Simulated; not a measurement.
Geometry relaxation of TiO (part 1 of 2)

The run: geometry relaxation of TiO (10 atoms in the cell). Method and program: DFT PBE, scalar-relativistic, plane waves, PAW, no spin polarisation.

The structure derives from an entry of the Crystallography Open Database. It belongs to a series of runs on one base structure; here: relaxed kmesh: [4, 4, 4] Gamma-centred.

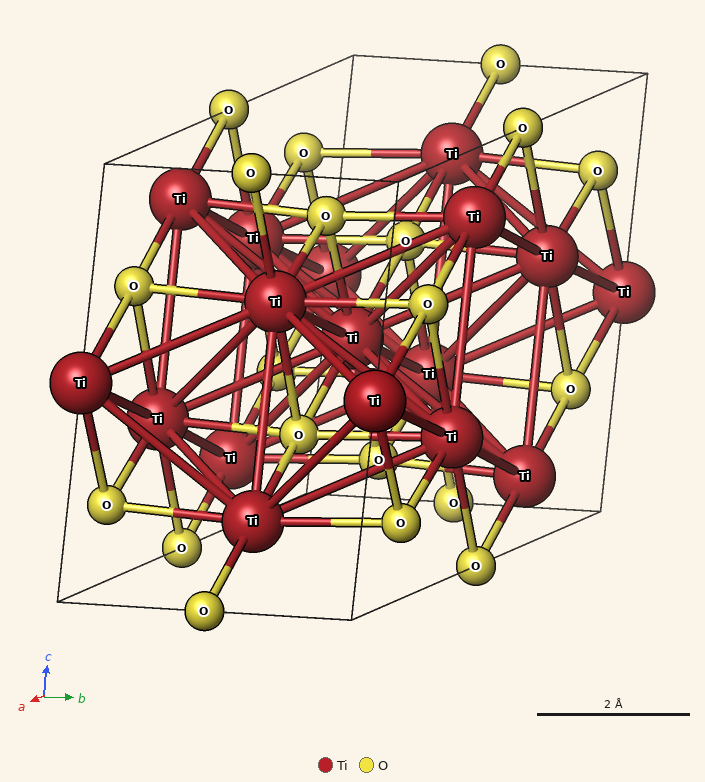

*The starting structure (ball-and-stick view of the cell 2 times as large as that of the calculation, set on its symmetry axes, seen slightly off an axis). An atom can appear more than once, as a periodic image.*

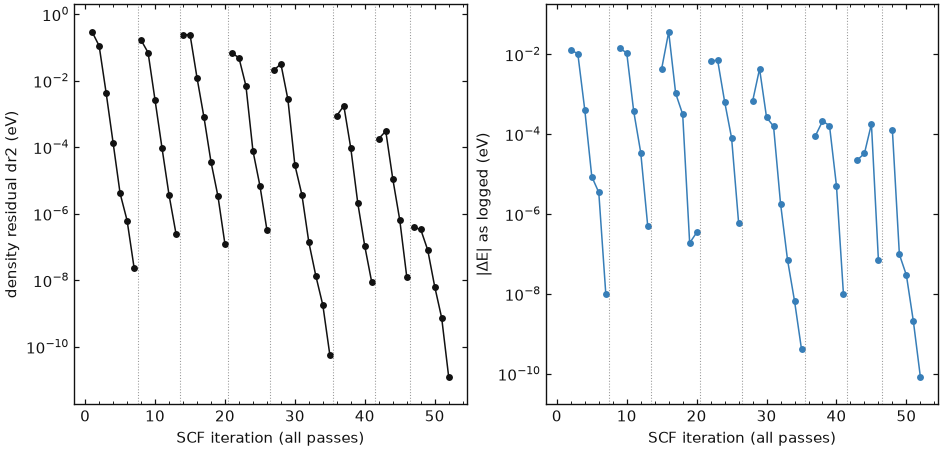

*Convergence of the self-consistent field: density residual dr2 and size of the energy change against the SCF iteration. The dotted lines part the SCF passes of the relaxation: geometry steps, rejected trials and re-solves on a re-selected basis.*

The 8 passes take 5 to 9 iterations each, 52 in all.

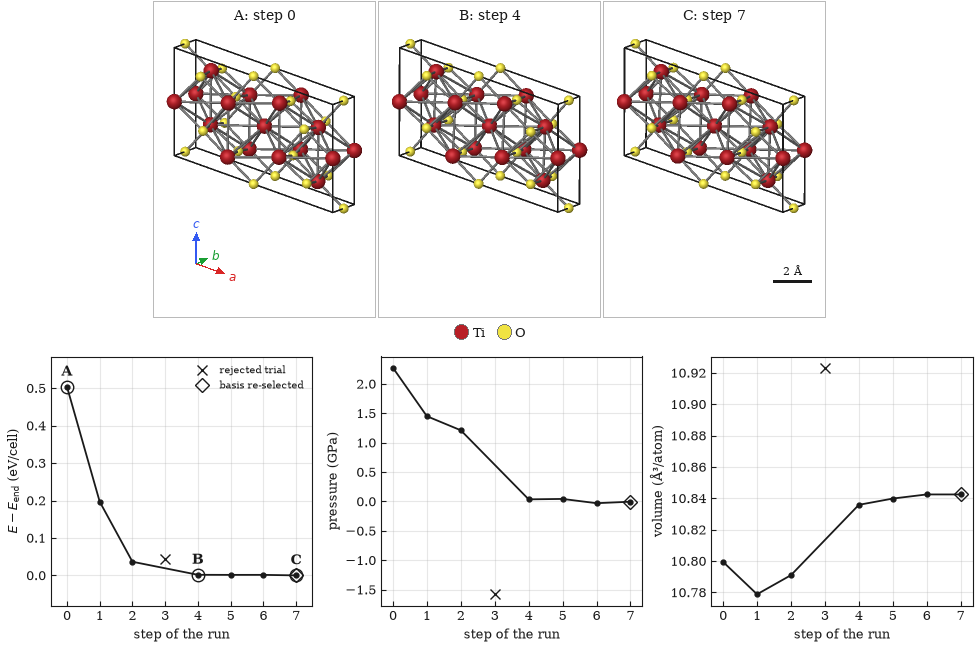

*Frames of the relaxation (ball-and-stick view of the cell 2 times as large as that of the calculation, set on its symmetry axes, seen slightly off an axis) above the curves, on which the letters mark them (the first geometry is step 0 here and step 1 in the log).*

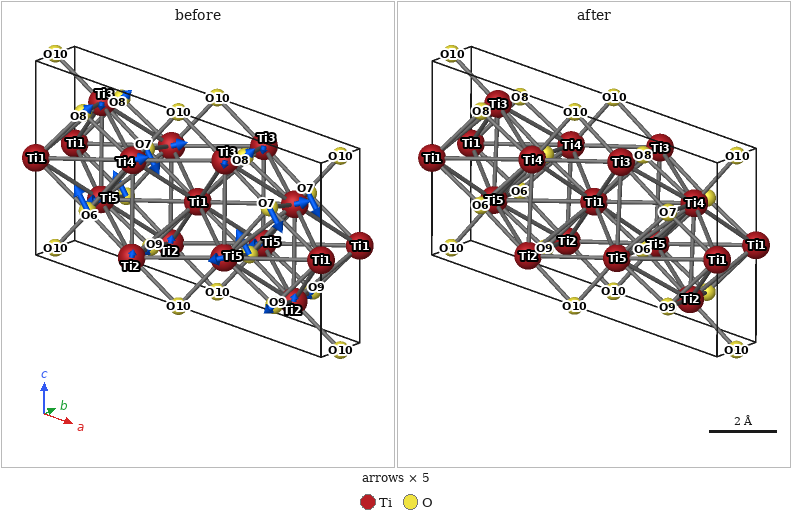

*Before (left) and after (right) the relaxation, at one scale (ball-and-stick view of the cell 2 times as large as that of the calculation, set on its symmetry axes, seen slightly off an axis). The blue arrows give the displacements (without the part carried along by the change of the cell), magnified 5 times.*

The largest moves relative to the cell, 0.17 Å, are those of O6 and O7. By element the largest moves are O 0.17 Å, Ti 0.11 Å. Cell: a 9.340 → 9.335 Å (−0.1 %), b 4.142 → 4.160 Å (+0.4 %), c 5.855 → 5.850 Å (−0.1 %), β 107.5° → 107.4°. Volume +0.4 %. Among the contacts that change: Ti1–O6 2.229 → 2.060 Å, Ti4–Ti5 2.991 → 3.137 Å, Ti2–O6 1.947 → 2.083 Å, Ti2–Ti5 2.887 → 2.773 Å. Among the angles that change: Ti1–O7–Ti5 88.6° → 96.2°, Ti3–O7–Ti5 92.6° → 86.7°, Ti4–O7–Ti5 91.1° → 95.4°. The space group stays C2/m (No. 12). The energy falls by 0.503 eV per cell of the calculation in 6 geometry steps. The largest force component goes from 1.8 to 0.0083 eV/Å. Pressure: 2.27 GPa at the start and 0.00 GPa at the end. The line search rejected the trial step at point 3 (counted from 0) and went back. A last SCF at the same geometry on a re-selected plane-wave basis shifts the energy by −1.4 meV per cell of the calculation. (Atoms are counted from 1 in the order of the input.)

These pictures come from the run below.

Input
```yaml
crystal:
  lattice:
    - [4.669998468, -2.071, 0.0]
    - [4.669998468, 2.071, 0.0]
    - [-1.763559176, 0.0, 5.583089112]
  atoms:
    - { symbol: Ti, position: [0.0, 0.0, 0.5] }
    - { symbol: Ti, position: [0.336, 0.336, 0.164] }
    - { symbol: Ti, position: [0.664, 0.664, 0.836] }
    - { symbol: Ti, position: [0.34, 0.34, 0.6666] }
    - { symbol: Ti, position: [0.66, 0.66, 0.3334] }
    - { symbol: O, position: [0.181, 0.181, 0.324] }
    - { symbol: O, position: [0.819, 0.819, 0.676] }
    - { symbol: O, position: [0.165, 0.165, 0.819] }
    - { symbol: O, position: [0.835, 0.835, 0.181] }
    - { symbol: O, position: [0.5, 0.5, 0.0] }
basis:
  ecutwfc: 420
kpoints:
  mp_grid: { grid: [4, 4, 4] }
hamiltonian:
  xc: pbe
scf:
  occupations: { method: gaussian, width: 0.1 }
output:
  forces: true
  stress: true
  eigenvalues: true
relax:
  adjacent_minimum: "off"
  f_tol: 0.01
  max_steps: 60
  cell: { stress_tol: 0.05 }
```

Launched with:
```bash
dft run input.yaml --threads 2 --pin off --max-ram 5120MiB --backend cpu --events-out ev --progress --plain --runs-dir out
```

Output
```
Engine: dft, x86_64-unknown-linux-gnu
Pseudopotentials: kind: paw
Pseudopotential: Ti, paw, valence charge 12, recommended cutoff 420 eV (normal), Ti.paw
Pseudopotential: O, paw, valence charge 6, recommended cutoff 420 eV (normal), O.paw
Functional definition: PBE
  parameter kappa = 0.804
  parameter beta = 0.06672455060314922
  exchange = pbe_x(kappa = kappa, mu = beta*pi^2/3)
  correlation = pbe_c(beta = beta)
Crystal: 10 atoms, lattice volume = 107.994 Å³
Basis set: ecut = 420 eV, 2097 PW (Γ), exchange–correlation on 72×72×80 points (8 copies of the dense FFT grid, shifted against one another)
Bands: 55, of which v1, the nominal top of the filled ones, is band 45 counted from 1 (44 counted from 0)
Symmetry: 4 space group operations
Space group: C2/m (ITA 12), of the structure as read, at distance tolerance 4.8e-5 Å
k-points: 24 of 64
Non-local potential: Ti, projectors of the file, l = 0: 3, l = 1: 2, l = 2: 3, l = 3: 1
Non-local potential: O, projectors of the file, l = 0: 2, l = 1: 2, l = 2: 1
PAW form: soft (Blöchl's): semilocal exchange-correlation on the pseudo side does not see the compensation charge
PAW one-centre angular grid: Ti, 590 points (default); XC on 64 Gauss nodes
PAW one-centre angular grid: O, 110 points (default); XC on 64 Gauss nodes
Initial density: superposition of atomic densities (neutral atoms: chi_scale 0, normalization atom), corrected by the library's trained network
Initial wavefunctions: pseudopotential atomic-orbital guess
Functional: x = pbe(κ = 0.804, μ = 0.2195149727645171), c = pbe(β = 0.06672455060314922)
SCF iter   1: F=—  HF=-15347.862394 eV  |F-HF|=—  |Δ(HF+E_count)|=         —  Δρ=1.23e-2  dr2=2.93e-1  ethr=1.77e-3  ⟨swp⟩=4.7  Hψ=4979  notcnv=0
preconditioner: auto → LDOS  [metal: Δε(μ)=0.043 eV  Ē_g=9.466 eV  σ=0.100 eV  W_gap=0.24  n_scr=36 (ndim 8)  ℏωp=25.3 eV  f_vac=0.021  D(μ)=5.35/eV (n_scr^D=44)  β→1.0]
SCF iter   2: F=—  HF=-15347.849638 eV  |F-HF|=—  |Δ(HF+E_count)|=   1.28e-2  Δρ=7.69e-3  dr2=1.12e-1  ethr=3.26e-4  ⟨swp⟩=2.2  Hψ=1914  notcnv=0  defer=58
SCF iter   3: F=—  HF=-15347.839199 eV  |F-HF|=—  |Δ(HF+E_count)|=   1.04e-2  Δρ=1.50e-3  dr2=4.32e-3  ethr=1.24e-4  ⟨swp⟩=2.0  Hψ=1580  notcnv=0  defer=58
SCF iter   4: F=—  HF=-15347.838796 eV  |F-HF|=—  |Δ(HF+E_count)|=   4.03e-4  Δρ=3.09e-4  dr2=1.35e-4  ethr=4.80e-6  ⟨swp⟩=2.0  Hψ=1683  notcnv=0  defer=58
SCF iter   5: F=—  HF=-15347.838788 eV  |F-HF|=—  |Δ(HF+E_count)|=   8.65e-6  Δρ=6.91e-5  dr2=4.06e-6  ethr=1.50e-7  ⟨swp⟩=2.0  Hψ=1728  notcnv=0  defer=58
SCF iter   6: F=—  HF=-15347.838791 eV  |F-HF|=—  |Δ(HF+E_count)|=   3.49e-6  Δρ=2.27e-5  dr2=6.23e-7  ethr=4.51e-9  ⟨swp⟩=2.0  Hψ=2224  notcnv=0  defer=30
SCF iter   7: F=-15347.838791 eV  HF=-15347.838791 eV  |F-HF|=1.41e-8  |Δ(HF+E_count)|=   1.02e-8  Δρ=4.49e-6  dr2=2.36e-8  ethr=1.11e-10  ⟨swp⟩=12.7  Hψ=5529  notcnv=0
SCF 1 converged in 7 iterations: F = -15347.838791 eV  dr2 = 2.36e-8
  greatest PAW one-centre occupation: 0.999 electrons in one spin orbital (limit 2), on the Ti atom at site 2 (counted from 0), in its partial waves of l = 0
relax step   1: F+E_penalty+E_count = -15347.83879122 eV  Δ(F+E_penalty+E_count) = +0.000e0 eV  max|allowed force component| = 1.774e0 eV/Å  Δτ_max = 0.0000 Å  P = +2.273 GPa  Ω = 107.994 Å³  (7 SCF iters, dr2 threshold 1.00e-7 eV, accepted)
Crystal: 10 atoms, lattice volume = 107.788 Å³
Basis set: ecut = 420 eV, 2089 PW (Γ), exchange–correlation on 72×72×80 points (8 copies of the dense FFT grid, shifted against one another)
Initial density: handed on by an earlier stage of this run
Initial wavefunctions: those handed on with the density
iter 1 solved again at ethr=1.86e-4 eV; its pass at ethr=3.10e-3 eV (dr2=1.68e-1 eV) is discarded
SCF iter   1: F=—  HF=-15348.171346 eV  |F-HF|=—  |Δ(HF+E_count)|=         —  Δρ=1.02e-2  dr2=1.66e-1  ethr=1.86e-4  ⟨swp⟩=1.2  Hψ=6603  notcnv=0
preconditioner: auto → LDOS  [metal: Δε(μ)=0.011 eV  Ē_g=9.439 eV  σ=0.100 eV  W_gap=0.06  n_scr=36 (ndim 8)  ℏωp=25.3 eV  f_vac=0.022  D(μ)=4.96/eV (n_scr^D=40)  β→1.0]
SCF iter   2: F=—  HF=-15348.157207 eV  |F-HF|=—  |Δ(HF+E_count)|=   1.41e-2  Δρ=5.84e-3  dr2=7.02e-2  ethr=1.84e-4  ⟨swp⟩=2.1  Hψ=2395  notcnv=0  defer=1
SCF iter   3: F=—  HF=-15348.146294 eV  |F-HF|=—  |Δ(HF+E_count)|=   1.09e-2  Δρ=1.25e-3  dr2=2.59e-3  ethr=7.80e-5  ⟨swp⟩=2.5  Hψ=2206  notcnv=0  defer=3
SCF iter   4: F=—  HF=-15348.145922 eV  |F-HF|=—  |Δ(HF+E_count)|=   3.71e-4  Δρ=2.88e-4  dr2=9.26e-5  ethr=2.88e-6  ⟨swp⟩=2.0  Hψ=2100  notcnv=0  defer=3
SCF iter   5: F=—  HF=-15348.145957 eV  |F-HF|=—  |Δ(HF+E_count)|=   3.47e-5  Δρ=6.49e-5  dr2=3.64e-6  ethr=1.03e-7  ⟨swp⟩=2.0  Hψ=2011  notcnv=0  defer=3
SCF iter   6: F=-15348.145958 eV  HF=-15348.145958 eV  |F-HF|=5.28e-8  |Δ(HF+E_count)|=   5.06e-7  Δρ=1.86e-5  dr2=2.47e-7  ethr=1.11e-9  ⟨swp⟩=11.8  Hψ=6102  notcnv=0
SCF 2 converged in 6 iterations: F = -15348.145958 eV  dr2 = 2.47e-7
relax step   2: F+E_penalty+E_count = -15348.14595757 eV  Δ(F+E_penalty+E_count) = -3.072e-1 eV  max|allowed force component| = 1.114e0 eV/Å  Δτ_max = 0.0714 Å  P = +1.450 GPa  Ω = 107.788 Å³  energy of the carried Pulay correction = +7.203e-4 eV  (6 SCF iters, dr2 threshold 1.00e-6 eV, accepted)
Crystal: 10 atoms, lattice volume = 107.910 Å³
Basis set: ecut = 420 eV, 2095 PW (Γ), exchange–correlation on 72×72×80 points (8 copies of the dense FFT grid, shifted against one another)
iter 1 solved again at ethr=2.66e-4 eV; its pass at ethr=3.10e-3 eV (dr2=2.39e-1 eV) is discarded
SCF iter   1: F=—  HF=-15348.339774 eV  |F-HF|=—  |Δ(HF+E_count)|=         —  Δρ=1.50e-2  dr2=2.35e-1  ethr=2.66e-4  ⟨swp⟩=1.1  Hψ=6980  notcnv=0
preconditioner: auto → LDOS  [metal: Δε(μ)=0.066 eV  Ē_g=9.432 eV  σ=0.100 eV  W_gap=0.35  n_scr=36 (ndim 8)  ℏωp=25.3 eV  f_vac=0.023  D(μ)=2.38/eV (n_scr^D=14)  β→1.0]
SCF iter   2: F=—  HF=-15348.344176 eV  |F-HF|=—  |Δ(HF+E_count)|=   4.40e-3  Δρ=1.15e-2  dr2=2.45e-1  ethr=2.61e-4  ⟨swp⟩=2.5  Hψ=2800  notcnv=0  defer=8
SCF iter   3: F=—  HF=-15348.307731 eV  |F-HF|=—  |Δ(HF+E_count)|=   3.64e-2  Δρ=2.99e-3  dr2=1.23e-2  ethr=2.61e-4  ⟨swp⟩=2.0  Hψ=2120  notcnv=0  defer=70
SCF iter   4: F=—  HF=-15348.306678 eV  |F-HF|=—  |Δ(HF+E_count)|=   1.05e-3  Δρ=7.46e-4  dr2=7.86e-4  ethr=1.37e-5  ⟨swp⟩=2.0  Hψ=1671  notcnv=0  defer=70
SCF iter   5: F=—  HF=-15348.306362 eV  |F-HF|=—  |Δ(HF+E_count)|=   3.16e-4  Δρ=1.68e-4  dr2=3.62e-5  ethr=8.73e-7  ⟨swp⟩=2.0  Hψ=2066  notcnv=0  defer=75
SCF iter   6: F=—  HF=-15348.306362 eV  |F-HF|=—  |Δ(HF+E_count)|=   1.88e-7  Δρ=5.43e-5  dr2=3.32e-6  ethr=4.03e-8  ⟨swp⟩=2.0  Hψ=1692  notcnv=0  defer=75
SCF iter   7: F=-15348.306362 eV  HF=-15348.306362 eV  |F-HF|=6.39e-8  |Δ(HF+E_count)|=   3.45e-7  Δρ=1.61e-5  dr2=1.20e-7  ethr=1.11e-9  ⟨swp⟩=11.8  Hψ=5693  notcnv=0
SCF 3 converged in 7 iterations: F = -15348.306362 eV  dr2 = 1.20e-7
relax step   3: F+E_penalty+E_count = -15348.30636222 eV  Δ(F+E_penalty+E_count) = -1.604e-1 eV  max|allowed force component| = 3.824e-1 eV/Å  Δτ_max = 0.1337 Å  P = +1.211 GPa  Ω = 107.910 Å³  energy of the carried Pulay correction = +2.942e-4 eV  (7 SCF iters, dr2 threshold 1.00e-6 eV, accepted)
Crystal: 10 atoms, lattice volume = 109.232 Å³
Basis set: ecut = 420 eV, 2105 PW (Γ), exchange–correlation on 72×72×80 points (8 copies of the dense FFT grid, shifted against one another)
iter 1 solved again at ethr=7.57e-5 eV; its pass at ethr=3.10e-3 eV (dr2=6.81e-2 eV) is discarded
SCF iter   1: F=—  HF=-15348.314772 eV  |F-HF|=—  |Δ(HF+E_count)|=         —  Δρ=8.15e-3  dr2=6.84e-2  ethr=7.57e-5  ⟨swp⟩=1.3  Hψ=7625  notcnv=0
preconditioner: auto → LDOS  [metal: Δε(μ)=0.049 eV  Ē_g=9.416 eV  σ=0.100 eV  W_gap=0.27  n_scr=36 (ndim 8)  ℏωp=25.1 eV  f_vac=0.024  D(μ)=3.53/eV (n_scr^D=24)  β→1.0]
SCF iter   2: F=—  HF=-15348.307958 eV  |F-HF|=—  |Δ(HF+E_count)|=   6.81e-3  Δρ=5.04e-3  dr2=4.87e-2  ethr=7.57e-5  ⟨swp⟩=2.0  Hψ=2484  notcnv=0
SCF iter   3: F=—  HF=-15348.300819 eV  |F-HF|=—  |Δ(HF+E_count)|=   7.14e-3  Δρ=1.85e-3  dr2=6.98e-3  ethr=5.41e-5  ⟨swp⟩=2.1  Hψ=2008  notcnv=0
SCF iter   4: F=—  HF=-15348.300162 eV  |F-HF|=—  |Δ(HF+E_count)|=   6.56e-4  Δρ=3.13e-4  dr2=7.80e-5  ethr=7.75e-6  ⟨swp⟩=2.0  Hψ=1458  notcnv=0
SCF iter   5: F=—  HF=-15348.300083 eV  |F-HF|=—  |Δ(HF+E_count)|=   7.99e-5  Δρ=8.55e-5  dr2=6.93e-6  ethr=8.67e-8  ⟨swp⟩=2.0  Hψ=2228  notcnv=0
SCF iter   6: F=-15348.300083 eV  HF=-15348.300083 eV  |F-HF|=4.91e-8  |Δ(HF+E_count)|=   6.10e-7  Δρ=2.20e-5  dr2=3.27e-7  ethr=1.11e-9  ⟨swp⟩=11.6  Hψ=6082  notcnv=0
SCF 4 converged in 6 iterations: F = -15348.300083 eV  dr2 = 3.27e-7
relax step   4: F+E_penalty+E_count = -15348.30008317 eV  Δ(F+E_penalty+E_count) = +6.279e-3 eV  max|allowed force component| = 2.087e-1 eV/Å  Δτ_max = 0.0462 Å  P = -1.578 GPa  Ω = 109.232 Å³  energy of the carried Pulay correction = -4.298e-3 eV  (6 SCF iters, dr2 threshold 1.00e-6 eV, rejected (line search))
Crystal: 10 atoms, lattice volume = 108.359 Å³
Basis set: ecut = 420 eV, 2093 PW (Γ), exchange–correlation on 72×72×80 points (8 copies of the dense FFT grid, shifted against one another)
iter 1 solved again at ethr=2.32e-5 eV; its pass at ethr=3.10e-3 eV (dr2=2.09e-2 eV) is discarded
SCF iter   1: F=—  HF=-15348.346666 eV  |F-HF|=—  |Δ(HF+E_count)|=         —  Δρ=4.35e-3  dr2=2.09e-2  ethr=2.32e-5  ⟨swp⟩=1.9  Hψ=6758  notcnv=0
preconditioner: auto → LDOS  [metal: Δε(μ)=0.061 eV  Ē_g=9.420 eV  σ=0.100 eV  W_gap=0.33  n_scr=36 (ndim 8)  ℏωp=25.2 eV  f_vac=0.022  D(μ)=2.49/eV (n_scr^D=14)  β→1.0]
SCF iter   2: F=—  HF=-15348.346001 eV  |F-HF|=—  |Δ(HF+E_count)|=   6.65e-4  Δρ=3.95e-3  dr2=3.20e-2  ethr=2.32e-5  ⟨swp⟩=2.0  Hψ=2300  notcnv=0
SCF iter   3: F=—  HF=-15348.341671 eV  |F-HF|=—  |Δ(HF+E_count)|=   4.33e-3  Δρ=1.23e-3  dr2=2.76e-3  ethr=2.32e-5  ⟨swp⟩=2.0  Hψ=1893  notcnv=0
SCF iter   4: F=—  HF=-15348.341407 eV  |F-HF|=—  |Δ(HF+E_count)|=   2.63e-4  Δρ=1.98e-4  dr2=2.90e-5  ethr=3.07e-6  ⟨swp⟩=1.7  Hψ=1506  notcnv=0
SCF iter   5: F=—  HF=-15348.341250 eV  |F-HF|=—  |Δ(HF+E_count)|=   1.58e-4  Δρ=7.02e-5  dr2=3.75e-6  ethr=3.23e-8  ⟨swp⟩=2.0  Hψ=2174  notcnv=0
SCF iter   6: F=—  HF=-15348.341248 eV  |F-HF|=—  |Δ(HF+E_count)|=   1.83e-6  Δρ=1.56e-5  dr2=1.37e-7  ethr=4.17e-9  ⟨swp⟩=2.0  Hψ=1860  notcnv=0
SCF iter   7: F=—  HF=-15348.341248 eV  |F-HF|=—  |Δ(HF+E_count)|=   7.09e-8  Δρ=4.57e-6  dr2=1.34e-8  ethr=1.52e-10  ⟨swp⟩=2.0  Hψ=2062  notcnv=0
SCF iter   8: F=—  HF=-15348.341248 eV  |F-HF|=—  |Δ(HF+E_count)|=   6.65e-9  Δρ=1.42e-6  dr2=1.77e-9  ethr=1.49e-11  ⟨swp⟩=2.0  Hψ=1949  notcnv=0
SCF iter   9: F=-15348.341248 eV  HF=-15348.341248 eV  |F-HF|=7.64e-11  |Δ(HF+E_count)|=  4.09e-10  Δρ=3.71e-7  dr2=5.68e-11  ethr=1.00e-12  ⟨swp⟩=9.1  Hψ=5965  notcnv=0
SCF 5 converged in 9 iterations: F = -15348.341248 eV  dr2 = 5.68e-11
relax step   5: F+E_penalty+E_count = -15348.34124784 eV  Δ(F+E_penalty+E_count) = -3.489e-2 eV  max|allowed force component| = 3.124e-2 eV/Å  Δτ_max = 0.0304 Å  P = +0.036 GPa  Ω = 108.359 Å³  energy of the carried Pulay correction = -1.270e-3 eV  (9 SCF iters, accepted)
Crystal: 10 atoms, lattice volume = 108.399 Å³
iter 1 solved again at ethr=1.03e-6 eV; its pass at ethr=3.10e-3 eV (dr2=9.24e-4 eV) is discarded
```

The PBE cell relaxation behind this (10 atoms in its input) took 1.7 min of wall time on 2 threads of Intel Xeon at 2.5 GHz (Skylake/Cascade Lake), with a peak memory of 0.5 GiB. The host was shared, and the program was a development build.
